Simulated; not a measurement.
# CH₃ClOSSi: a spread of methods and bases, part 2 of 2

Gaussian basis; the settings change from run to run. The steps go on from the part before.

### Step 9. wB97X-V/6-31G*

Options: a grid of angular degree 23, a point charge of 1.00 e beside it.

The input, in.yaml:

```yaml
crystal:
  periodic: [false, false, false]
  atoms:
    - {symbol: S, position_ang: [-1.038527, -0.713125, 1.952501]}
    - {symbol: Si, position_ang: [-0.086410, 0.308218, 0.375283]}
    - {symbol: O, position_ang: [1.425780, -0.239494, -0.042403]}
    - {symbol: C, position_ang: [0.507965, -0.477869, -1.138800]}
    - {symbol: Cl, position_ang: [0.877252, 0.440272, -2.595878]}
    - {symbol: H, position_ang: [-1.697086, 0.390576, 2.346019]}
    - {symbol: H, position_ang: [-0.312675, 1.763866, 0.440933]}
    - {symbol: H, position_ang: [0.415902, -1.529442, -1.393353]}
basis:
  gaussian: {orbitals: "6-31G*", final_grid: {core_spheres: 8, valence_spheres: 7, degree: 23}, point_charges: [{charge: 1.00, position_ang: [4.670, -0.505, -0.332]}]}
hamiltonian: {xc: {name: wB97X-V}}
output: {forces: true}
```

The run is started by

```sh
$ dft run in.yaml --threads 4 --pin off --events-out ev --progress --plain --max-ram 10444MiB
```

Standard output:

```text
Functional definition: wB97X-V
  name "wB97X-V"
  cite "Mardirossian & Head-Gordon, Phys. Chem. Chem. Phys. 16, 9904 (2014) doi:10.1039/C3CP54374A"
  cite "Becke, J. Chem. Phys. 107, 8554 (1997) doi:10.1063/1.475007"
  cite "Vydrov & Van Voorhis, J. Chem. Phys. 133, 244103 (2010) doi:10.1063/1.3521275"
  parameter omega = 0.3/bohr
  parameter cx = 0.167
  parameter cx1 = 0.603
  parameter cx2 = 1.194
  parameter css0 = 0.556
  parameter css1 = -0.257
  parameter cos0 = 1.219
  parameter cos1 = -1.850
  parameter b = 6.0
  parameter c = 0.01
  exchange = spin_sum(e_x_unif_sr(omega)*poly(b97_u_x, 1 - cx, cx1, cx2)) + cx*exact_x_sr(omega) + exact_x_lr(omega)
  correlation = spin_sum(e_c_pw_same_spin*poly(b97_u_same, css0, css1))
      + integral(e_c_pw_opposite_spin*poly(b97_u_opposite, cos0, cos1)) + vv10(b, c)
866 factors; integrals over basis functions are off by at most 7.0e-4 eV
240 factors; integrals over basis functions are off by at most 4.2e-6 eV
mean field evaluation 1: about -34357.8237 eV, gradient 4.4e1 eV
mean field evaluation 2: about -34356.4875 eV, gradient 5.6e1 eV
mean field evaluation 4: about -34361.7964 eV, gradient 1.2e0 eV
mean field evaluation 8: about -34361.9651 eV, gradient 9.9e-2 eV
mean field evaluation 16: about -34361.9652 eV, gradient 5.5e-5 eV
mean field -34361.96515045 eV, -1262.7789279025 hartree, gradient 5.6e-5 eV, S^2 0.000000; 0 other end points of the search recorded, 0 dependent functions left out
the calculation of the forces begins
reference -34361.96514901 eV, -1262.7789278498 hartree; 32, 32 occupied and 61, 61 virtual orbitals, 866 factors
Total energy: -34361.96514901 eV, -1262.7789278498 hartree
Atom 0 at    -1.038527    -0.713125     1.952501 Å, force     0.076351     0.140126    -0.174635 eV/Å
Atom 1 at    -0.086410     0.308218     0.375283 Å, force    -1.068009     0.299728     0.577250 eV/Å
Atom 2 at     1.425780    -0.239494    -0.042403 Å, force     1.622916    -0.224313     0.038142 eV/Å
Atom 3 at     0.507965    -0.477869    -1.138800 Å, force    -0.422299    -0.159202    -0.362572 eV/Å
Atom 4 at     0.877252     0.440272    -2.595878 Å, force     0.180647     0.122474    -0.125423 eV/Å
Atom 5 at    -1.697086     0.390576     2.346019 Å, force    -0.051474    -0.070487     0.096971 eV/Å
Atom 6 at    -0.312675     1.763866     0.440933 Å, force     0.056762    -0.010030    -0.075341 eV/Å
Atom 7 at     0.415902    -1.529442    -1.393353 Å, force    -0.036796    -0.147418     0.024538 eV/Å
Dipole moment:    -0.811863     0.208491     0.368964 e Å
```

Run time: 2.4 s. Hardware: 4 threads of Arm Neoverse V2, shared host.

Largest force 1.639 eV/Å, dipole 4.40 D.

### Step 10. wPBEh/aug-cc-pVDZ

Set apart from the defaults: high accuracy, the search for lower states set to off.

in.yaml: that of step 9 with these lines changed.

```diff
@@ -12,4 +12,5 @@
 basis:
-  gaussian: {orbitals: "6-31G*", final_grid: {core_spheres: 8, valence_spheres: 7, degree: 23}, point_charges: [{charge: 1.00, position_ang: [4.670, -0.505, -0.332]}]}
-hamiltonian: {xc: {name: wB97X-V}}
-output: {forces: true}
+  gaussian: {orbitals: aug-cc-pVDZ}
+hamiltonian: {xc: {name: wPBEh}}
+accuracy: high
+scf: {lower_state_search: off}
```

The command is unchanged.

Standard output:

```text
Functional definition: wPBEh
  name "wPBEh"
  cite "Heyd, Scuseria & Ernzerhof, J. Chem. Phys. 118, 8207 (2003) doi:10.1063/1.1564060"
  cite "Krukau, Vydrov, Izmaylov & Scuseria, J. Chem. Phys. 125, 224106 (2006) doi:10.1063/1.2404663"
  cite "Heyd & Scuseria, J. Chem. Phys. 120, 7274 (2004) doi:10.1063/1.1668634"
  cite "Ernzerhof & Perdew, J. Chem. Phys. 109, 3313 (1998) doi:10.1063/1.476928"
  cite "Perdew, Burke & Ernzerhof, Phys. Rev. Lett. 77, 3865 (1996) doi:10.1103/PhysRevLett.77.3865"
  parent pbe
  parameter a = 0.25
  parameter omega = 0.11/bohr
  exchange = wpbe_x - a*pbe_x_sr(omega) + a*exact_x_sr(omega)
  correlation = pbe_c
these checks for a lower state are left out or cut short: stability, starts, cluster_reference, orbital_swaps, neighbouring_geometries, increment
3103 factors; integrals over basis functions are off by at most 3.6e-9 eV
174 factors; integrals over basis functions are off by at most 1.3e-9 eV
mean field evaluation 1: about -34349.6828 eV, gradient 5.5e1 eV
mean field evaluation 2: about -34317.5417 eV, gradient 1.3e2 eV
mean field evaluation 4: about -34355.9517 eV, gradient 1.2e1 eV
mean field evaluation 8: about -34356.4153 eV, gradient 8.4e-1 eV
mean field evaluation 16: about -34356.4174 eV, gradient 1.7e-4 eV
mean field -34356.41741944 eV, -1262.5750525485 hartree, gradient 4.1e-8 eV, S^2 0.000000; 0 other end points of the search recorded, 0 dependent functions left out
reference -34356.41742716 eV, -1262.5750528321 hartree; 32, 32 occupied and 122, 122 virtual orbitals, 3103 factors
Total energy: -34356.41742716 eV, -1262.5750528321 hartree
Checks for a lower state left out: stability, starts, cluster_reference, orbital_swaps, neighbouring_geometries, increment
```

Wall time 5.5 s (4 threads of Arm Neoverse V2, shared host); peak memory 0.73 GiB.

### Step 11. The runs in one table

```tsv
level	charge	multiplicity	geometry	functions	energy (eV)	time
wB97/STO-3G	0	1	scaled	40	-33975.823	0.7 s
rPW86-PBE/def2-SVPD	1	2	shaken	145	-34381.817	6.5 s
SPW92/def2-TZVPP	0	1	relaxed	230	-34237.854	1.4 s
B3LYP5/x2c-TZVPPall	0	1	shaken, point charge	230	-34453.736	2.5 s
rPW86-PBE/pcseg-2	0	1	shaken	204	-34406.356	7.5 s
CAM-B3LYP/6-31G*	0	3	relaxed, point charge	93	-34361.585	4.2 s
r2SCANh/def2-TZVPD	0	1	scaled	239	-34358.990	7.5 s
wB97X-V/6-31G*	0	1	relaxed, point charge	93	-34361.965	2.4 s
wPBEh/aug-cc-pVDZ	0	1	relaxed	154	-34356.417	5.5 s
```

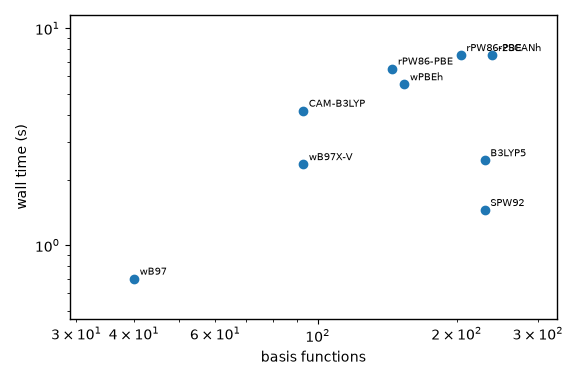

Wall time against the number of basis functions (shared host).

### Step 12. Summary of results

What follows sums up all 2 parts.

```
                                         quantity                     value
                                             runs                         9
                                         quickest        wB97/STO-3G, 0.7 s
                                          slowest  rPW86-PBE/pcseg-2, 7.5 s
spread of total energies, same state and geometry                  118.6 eV
```

What this shows: Run time spans a factor of 11, from wB97/STO-3G to rPW86-PBE/pcseg-2. The jobs differ in tasks and options as well as level. Total energies at one charge and spin differ by 119 eV between levels, so only differences within one level mean anything. At the PBE0-D4/def2-TZVP geometry and in the same state, the sound runs without point charges leave forces up to 0.43 eV/Å (SPW92/def2-TZVPP), against 6.2 eV/Å where the atoms were moved.
